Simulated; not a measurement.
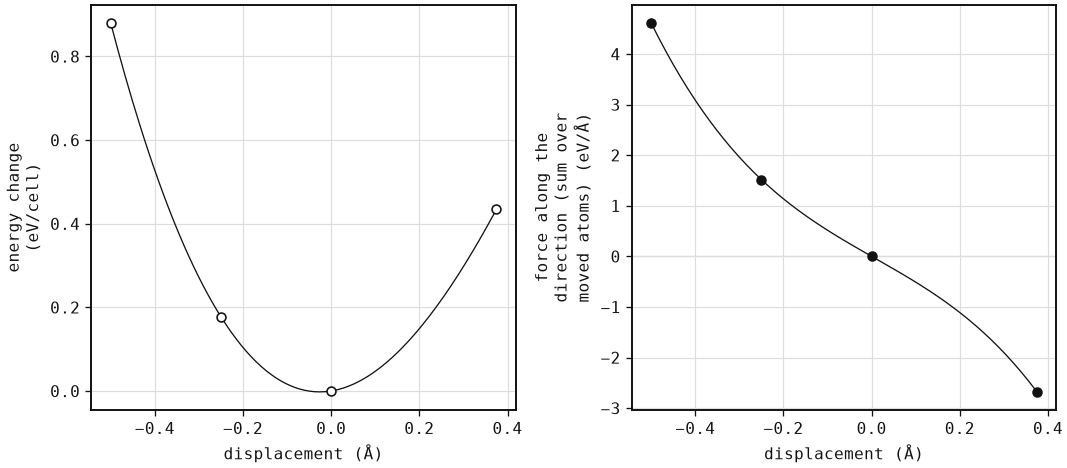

The plot gives the computed energy change and force along the direction (sum over moved atoms) against displacement for TaRu, space group P4/mmm (No. 123).

Structure:
```xyz
2
Lattice="3.0530 0.0000 0.0000 0.0000 3.0530 0.0000 0.0000 0.0000 3.3890" Properties=species:S:1:pos:R:3 pbc="T T T"
Ta    1.5265    1.5265    1.6945
Ru    0.0000    0.0000    0.0000
```

Calculation: all atoms of one element of a crystal moved along a line, all else fixed, by plane-wave density functional theory with PAW datasets, free energies less that of the undisturbed cell; scalar-relativistic. Level: r2SCAN, no spin polarisation.

```csv
setting,value
wave cutoff,500 eV
k mesh,16×16×14
occupations,Gaussian
smearing width,0.15 eV
k shift,"(0, 0, 0) (mesh steps)"
start,as given
moved element,Ru
direction,"(-0.5562, -0.5562, -0.6174) (Cartesian unit vector)"
```

### Does the undistorted structure sit at the bottom of the curve?

Yes: the energy rises on both sides of the starting structure, which is therefore a minimum along this path.

### Read off the course of the force along the direction (sum over moved atoms).

It falls from 4.61 eV/Å at displacement −0.500 Å to −2.68 eV/Å at 0.375 Å, and changes sign near 0.00 Å.

Keep in mind: reference crystal is not relaxed.

The computed values:

```csv
displacement (Å),energy change (eV/cell),force along the direction (sum over moved atoms) (eV/Å)
-0.500,0.8798,4.61
-0.250,0.1774,1.52
0.000,0.0000,0.00
0.375,0.4345,-2.68
```

Cost: 3 of the runs behind this (r2SCAN single point; inputs of 2 atoms) took 3.7 to 4.9 min of wall time each, on one thread of Intel Xeon at 2.5 GHz (Skylake/Cascade Lake). Launch command: `dft run input.yaml --threads 1 --pin off --max-ram 2560MiB --backend cpu --events-out ev --progress --plain --runs-dir out`. The hosts were shared, and the program was a development build.
